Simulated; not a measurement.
# EuMgAg: which magnetic order is lowest, part 2 of 2

Aim: find out whether EuMgAg carries moments, and which collinear order costs least.

Plane-wave spin-polarised DFT; first run at PBEsol with U = 6 eV on Eu f; each input names its own settings.

So far, largest site moment (μB): step 2 (start 1: ferro ++++) 6.96; step 3 (run 2 (antiferro +−−+)) 6.95.

In doubt: couplings from runs with rigid moments are approximate, which bears on exchange couplings and what follows from them.

## 4. Run 3 (antiferro ++−−)

Level of this step: PBEsol with U = 6 eV on Eu f; plane-wave spin-polarised DFT, collinear, default PAW files, self-consistent single point.

A self-consistent run from these starting moments shows which magnetic state they lead to.

input.yaml reads:

```yaml
crystal:
  lattice:
    - [7.65597079, 0.0, 0.0]
    - [0.0, 4.64988515, 0.0]
    - [0.0, 0.0, 8.80720432]
  atoms:
    - { symbol: Eu, position: [0.53372991, 0.25, 0.82271865], spin: 7.0 }
    - { symbol: Eu, position: [0.46627009, 0.75, 0.17728135], spin: 7.0 }
    - { symbol: Eu, position: [0.96627009, 0.75, 0.32271865], spin: -7.0 }
    - { symbol: Eu, position: [0.03372991, 0.25, 0.67728135], spin: -7.0 }
    - { symbol: Mg, position: [0.63658678, 0.25, 0.44022192] }
    - { symbol: Mg, position: [0.36341322, 0.75, 0.55977808] }
    - { symbol: Mg, position: [0.86341322, 0.75, 0.94022192] }
    - { symbol: Mg, position: [0.13658678, 0.25, 0.05977808] }
    - { symbol: Ag, position: [0.77120686, 0.25, 0.1242998] }
    - { symbol: Ag, position: [0.22879314, 0.75, 0.8757002] }
    - { symbol: Ag, position: [0.72879314, 0.75, 0.6242998] }
    - { symbol: Ag, position: [0.27120686, 0.25, 0.3757002] }
magnetization:
  spin_polarized: true
kpoints:
  mp_grid: { grid: [6, 8, 4] }
hamiltonian:
  xc: pbesol
  hubbard:
    sites: [{ species: Eu, l: f, u_eff: 6.0 }]
    projectors: ortho-atomic
scf:
  occupations: { method: fermi_dirac, width: 0.15 }
checkpoint:
  write: ground.run
  compress: false
  write_wavefunctions: false
  write_every: 100000
```

Started as:

```
> dft run input.yaml --threads 4 --pin off --max-ram 16384MiB --backend cpu --events-out ev --progress --plain --runs-dir out
```

Numbers of over 12 decimals in the logs are rounded to 6 here.

The log of the run:

```text
[...]
Crystal: 12 atoms, lattice volume = 313.531 Å³
Basis set: ecut = 420 eV, 6123 PW (Γ)
Bands: 131, of which v1, the nominal top of the filled ones, is band 92 counted from 1 (91 counted from 0)
Symmetry: 4 space group operations
[...]
k-points: 70 of 192
[...]
k-point 1 ↑: bands = [... 88 lower, 8.8656, 9.5544, 9.8848, 10.8934, 11.0011, 11.1817, 11.2604, 11.3232, ... 35 higher]
  k-point 2 ↑: bands = [... 88 lower, 9.2119, 9.3383, 10.2638, 10.4888, 11.0806, 11.1313, 11.3377, 11.4668, ... 35 higher]
  k-point 69 ↓: bands = [... 88 lower, 8.2886, 8.2886, 10.1629, 10.1629, 10.2755, 10.2755, 11.0430, 11.0430, ... 35 higher]
Occupation matrices written to <dir>
[key lines of the parts left out:]
SCF converged after 17 iterations (10 of them in the search for the orbital order of the open f shells)
Magnetization: 0.0000 μB (92.0000 up, 92.0000 down)
Free energy (F): -72397.159545 eV
Fermi energy:    10.218457 eV
```

Wall time 7.5 min (4 threads of Arm Neoverse V1, shared host); peak memory 4.2 GiB; 30 min of CPU time.

Site moment by atom:

| atom | site moment (μB) |
| --- | --- |
| Eu1 | 6.95 |
| Eu2 | 6.95 |
| Eu3 | -6.95 |
| Eu4 | -6.95 |
| Mg5 | 0.00 |
| Mg6 | 0.00 |
| Mg7 | 0.00 |
| Mg8 | 0.00 |
| Ag9 | 0.00 |
| Ag10 | 0.00 |
| Ag11 | 0.00 |
| Ag12 | 0.00 |

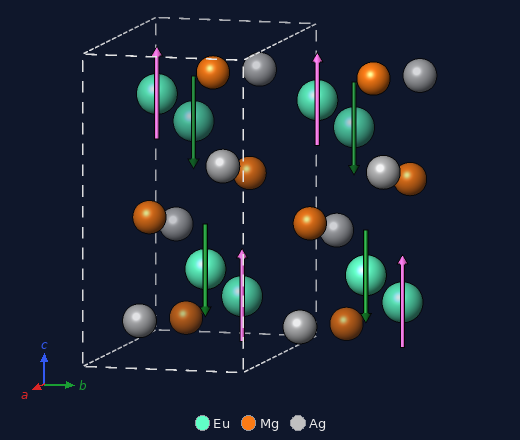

Site moment as arrows, the longest 6.95 μB. Up and down stand for the sign. Arrows give size and sign along the axis of quantisation, drawn up and down the page. The two directions have two colours. 1×2×1 cells are drawn.

The run ends antiferromagnetic, with moments up to 6.95 μB, 0.813 meV an atom above the first run in free energy.

## 5. Run 4 (antiferro q=(1/2,0,0) +−+−+−−+)

Wavevectors q are in fractions of the reciprocal vectors of the first cell as typed.

This order needs a doubled cell of 24 atoms.

input.yaml reads:

```yaml
crystal:
  lattice:
    - [15.31194158, 0.0, 0.0]
    - [0.0, 4.64988515, 0.0]
    - [0.0, 0.0, 8.80720432]
  atoms:
    - { symbol: Eu, position: [0.266864955, 0.25, 0.82271865], spin: 7.0 }
    - { symbol: Eu, position: [0.766864955, 0.25, 0.82271865], spin: -7.0 }
    - { symbol: Eu, position: [0.233135045, 0.75, 0.17728135], spin: 7.0 }
    - { symbol: Eu, position: [0.733135045, 0.75, 0.17728135], spin: -7.0 }
    - { symbol: Eu, position: [0.483135045, 0.75, 0.32271865], spin: 7.0 }
    - { symbol: Eu, position: [0.983135045, 0.75, 0.32271865], spin: -7.0 }
    - { symbol: Eu, position: [0.016864955, 0.25, 0.67728135], spin: -7.0 }
    - { symbol: Eu, position: [0.516864955, 0.25, 0.67728135], spin: 7.0 }
    - { symbol: Mg, position: [0.31829339, 0.25, 0.44022192] }
    - { symbol: Mg, position: [0.81829339, 0.25, 0.44022192] }
    - { symbol: Mg, position: [0.18170661, 0.75, 0.55977808] }
    - { symbol: Mg, position: [0.68170661, 0.75, 0.55977808] }
    - { symbol: Mg, position: [0.43170661, 0.75, 0.94022192] }
    - { symbol: Mg, position: [0.93170661, 0.75, 0.94022192] }
    - { symbol: Mg, position: [0.06829339, 0.25, 0.05977808] }
    - { symbol: Mg, position: [0.56829339, 0.25, 0.05977808] }
    - { symbol: Ag, position: [0.38560343, 0.25, 0.1242998] }
    - { symbol: Ag, position: [0.88560343, 0.25, 0.1242998] }
    - { symbol: Ag, position: [0.11439657, 0.75, 0.8757002] }
    - { symbol: Ag, position: [0.61439657, 0.75, 0.8757002] }
    - { symbol: Ag, position: [0.36439657, 0.75, 0.6242998] }
    - { symbol: Ag, position: [0.86439657, 0.75, 0.6242998] }
    - { symbol: Ag, position: [0.13560343, 0.25, 0.3757002] }
    - { symbol: Ag, position: [0.63560343, 0.25, 0.3757002] }
magnetization:
  spin_polarized: true
kpoints:
  mp_grid: { grid: [3, 8, 4] }
hamiltonian:
  xc: pbesol
  hubbard:
    sites: [{ species: Eu, l: f, u_eff: 6.0 }]
    projectors: ortho-atomic
scf:
  occupations: { method: fermi_dirac, width: 0.15 }
checkpoint:
  write: ground.run
  compress: false
  write_wavefunctions: false
  write_every: 100000
```

The log of the run:

```text
band count auto-derived: 260 (N_el = 368.0; filled up to band 184; 255 by the electrons, moments and atoms)
Engine: dft, aarch64-unknown-linux-gnu
Pseudopotentials: kind: paw
Pseudopotential: Eu, paw, valence charge 17, recommended cutoff 420 eV (normal), Eu.paw
Pseudopotential: Mg, paw, valence charge 10, recommended cutoff 420 eV (normal), Mg.paw
Pseudopotential: Ag, paw, valence charge 19, recommended cutoff 420 eV (normal), Ag.paw
Functional definition: PBEsol
  exchange = pbesol_x
  correlation = pbesol_c
[...]
SCF iter   6: F=—  HF=-144794.249506 eV  |F-HF|=—  |Δ(HF+E_count)|=   3.01e-2  Δρ=1.93e-3 (↑1.89e-3 ↓1.93e-3)  dr2=3.37e-2  dr2_m=8.75e-3  M=0.000 μB ∫|m|=58.222 μB  β_m=0.88  ethr=6.81e-5  ⟨swp⟩=6.4  Hψ=30959  notcnv=0  defer=12
SCF iter   7: F=—  HF=-144794.305427 eV  |F-HF|=—  |Δ(HF+E_count)|=   5.59e-2  Δρ=1.50e-3 (↑1.49e-3 ↓1.50e-3)  dr2=2.46e-2  dr2_m=5.67e-3  M=-0.000 μB ∫|m|=58.186 μB  β_m=0.94  ethr=9.16e-6  ⟨swp⟩=2.2  Hψ=27239  notcnv=0
SCF iter   8: F=—  HF=-144794.314826 eV  |F-HF|=—  |Δ(HF+E_count)|=   9.40e-3  Δρ=4.11e-4 (↑3.52e-4 ↓4.11e-4)  dr2=2.06e-3  dr2_m=3.60e-4  M=0.000 μB ∫|m|=58.204 μB  β_m=0.96  ethr=6.69e-6  ⟨swp⟩=3.3  Hψ=27927  notcnv=0
```

Wall time 12 min (4 threads); peak memory 9.1 GiB.

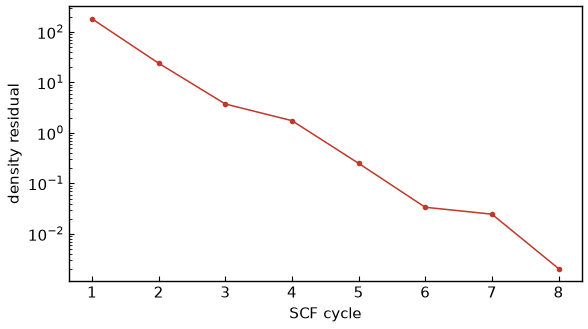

Residual by cycle in this run.

The run was cut off at its time limit.

After 8 cycles the residual stands at 0.0021.

## 6. Start 5: antiferro q=(1/2,0,0) +−−++−+−

This order needs a doubled cell of 24 atoms.

Edit input.yaml of step 5 so:

```diff
@@ -8,8 +8,8 @@
     - { symbol: Eu, position: [0.766864955, 0.25, 0.82271865], spin: -7.0 }
-    - { symbol: Eu, position: [0.233135045, 0.75, 0.17728135], spin: 7.0 }
-    - { symbol: Eu, position: [0.733135045, 0.75, 0.17728135], spin: -7.0 }
+    - { symbol: Eu, position: [0.233135045, 0.75, 0.17728135], spin: -7.0 }
+    - { symbol: Eu, position: [0.733135045, 0.75, 0.17728135], spin: 7.0 }
     - { symbol: Eu, position: [0.483135045, 0.75, 0.32271865], spin: 7.0 }
     - { symbol: Eu, position: [0.983135045, 0.75, 0.32271865], spin: -7.0 }
-    - { symbol: Eu, position: [0.016864955, 0.25, 0.67728135], spin: -7.0 }
-    - { symbol: Eu, position: [0.516864955, 0.25, 0.67728135], spin: 7.0 }
+    - { symbol: Eu, position: [0.016864955, 0.25, 0.67728135], spin: 7.0 }
+    - { symbol: Eu, position: [0.516864955, 0.25, 0.67728135], spin: -7.0 }
     - { symbol: Mg, position: [0.31829339, 0.25, 0.44022192] }
```

The log of the run:

```text
band count auto-derived: 260 (N_el = 368.0; filled up to band 184; 255 by the electrons, moments and atoms)
Engine: dft, aarch64-unknown-linux-gnu
Pseudopotentials: kind: paw
Pseudopotential: Eu, paw, valence charge 17, recommended cutoff 420 eV (normal), Eu.paw
Pseudopotential: Mg, paw, valence charge 10, recommended cutoff 420 eV (normal), Mg.paw
Pseudopotential: Ag, paw, valence charge 19, recommended cutoff 420 eV (normal), Ag.paw
Functional definition: PBEsol
  exchange = pbesol_x
  correlation = pbesol_c
[...]
SCF iter   6: F=—  HF=-144794.214825 eV  |F-HF|=—  |Δ(HF+E_count)|=   7.95e-2  Δρ=1.39e-3 (↑1.25e-3 ↓1.39e-3)  dr2=2.30e-2  dr2_m=3.41e-3  M=-0.001 μB ∫|m|=57.715 μB  β_m=0.88  ethr=6.14e-5  ⟨swp⟩=5.3  Hψ=32175  notcnv=0  defer=10
SCF iter   7: F=—  HF=-144794.268493 eV  |F-HF|=—  |Δ(HF+E_count)|=   5.37e-2  Δρ=1.03e-3 (↑5.58e-4 ↓1.03e-3)  dr2=8.79e-3  dr2_m=1.58e-3  M=0.001 μB ∫|m|=57.660 μB  β_m=0.94  ethr=6.26e-6  ⟨swp⟩=2.8  Hψ=28060  notcnv=0  defer=3
SCF iter   8: F=—  HF=-144794.274800 eV  |F-HF|=—  |Δ(HF+E_count)|=   6.31e-3  Δρ=2.01e-4 (↑1.67e-4 ↓2.01e-4)  dr2=7.94e-4  dr2_m=6.11e-5  M=0.002 μB ∫|m|=57.664 μB  β_m=0.81  ethr=2.39e-6  ⟨swp⟩=2.9  Hψ=27684  notcnv=0
```

It took 12 min on 4 threads; peak memory 9.1 GiB.

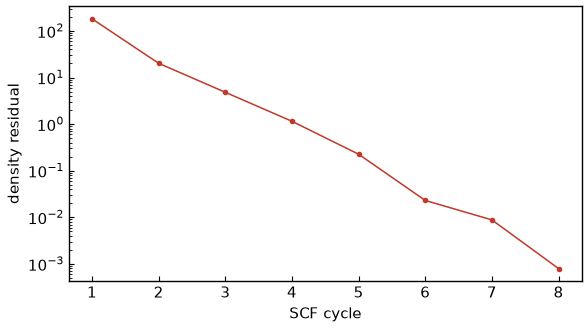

Residual by cycle in this run.

The run was cut off at its time limit.

After 8 cycles the residual stands at 7.9e-4.

## 7. The states side by side

Lowest of the starts tried; no proof of the ground state. Ranking, by row:

| typed order | final state | order kept | energy over the lowest (meV an atom) | energy (meV a magnetic atom) | largest moment (μB) | net moment (μB a cell) | atoms |
| --- | --- | --- | --- | --- | --- | --- | --- |
| ferro ++++ | ferromagnetic | yes | 0 | 0 | 6.962 | 29.21 | 12 |
| antiferro ++-- | antiferromagnetic | yes | 0.813 | 2.438 | 6.954 | 0 | 12 |
| antiferro +--+ | antiferromagnetic | yes | 2.228 | 6.683 | 6.946 | 0 | 12 |

## 8. Do the couplings give these energies?

Couplings from a run on the lowest state (rigid moments), the nearest shells, then any above a tenth of the largest J:

| pair | distance (Å) | mean J (meV) | range within the shell (meV) |
| --- | --- | --- | --- |
| Eu–Eu | 3.93 | 1.60 | 0 |
| Eu–Eu | 4.04 | 0.541 | 0 |
| Eu–Eu | 4.65 | -0.289 | 0 |
| Eu–Eu | 5.98 | 0.0631 | 0 |
| Eu–Eu | 6.16 | 0.0788 | 0 |
| Eu–Eu | 6.61 | 0.0516 | 0 |
| Eu–Eu | 7.66 | 0.0554 | 0.014 |
| Eu–Eu | 8.13 | -0.0323 | 0 |

With E = −Σ J e·e over ordered pairs, summed pair by pair out to 11.67 Å, the orders cost (meV a magnetic atom):

| typed order | self-consistent | from the couplings |
| --- | --- | --- |
| ferro ++++ | 0.0 | 0.0 |
| antiferro ++-- | 2.4 | 2.7 |
| antiferro +--+ | 6.7 | 8.0 |

## 9. Outcome

```yaml
lowest_state_found: ferromagnetic (typed ferro ++++)
largest_site_moment_in_that_state: 6.96 μB
net_moment_a_cell_in_that_state: 29.2 μB
next_state: antiferromagnetic, 2.44 meV a magnetic atom higher
```

Of the runs that finished, the ferromagnetic state from the start «ferro ++++» lies lowest, with moments up to 6.96 μB, 2.4 meV a magnetic atom below the next, an antiferromagnetic state. The moments on Eu change by no more than 1 % between the orders, so they keep their size. The couplings rank the orders as the self-consistent runs do; the largest miss is 1.34 meV, on an order at 6.68 meV. Not in the ranking, since the run did not finish: «antiferro q=(1/2,0,0) +−+−+−−+» and «antiferro q=(1/2,0,0) +−−++−+−». These are free energies at a smearing of 0.15 eV; extrapolated to zero width the step to the next state is 3.31 meV a magnetic atom.

Caveats: Only free energies at a smearing of 0.15 eV are compared; with states at the Fermi level the differences shift at zero width. Only 3 distinct end states were reached, which is no proof of the ground state: further patterns and wavevectors are not in the ranking. The cell is a computed entry of a database, at its computed volume; whether it is the phase that this substance takes at low temperature was not checked, so the results belong to this structure alone. The 4f shell is half filled, so it carries no orbital moment to first order.

[Logs and program files are shortened in this print: banners, set-up blocks, solver, clock and traceback lines can be left out without a mark of their own.]

[Logs are printed without paths, hosts, clocks, repeated set-up lines and the standing remarks that a program may print on its own settings, such as how far it seeks lower states.]

[Hosts, paths, dates, database ids (printed as entryN), source tags and the programs' standing remarks are cut or masked in the printed files.]

[Where a cell is said to come from a database of computed structures, the database is the Materials Project.]
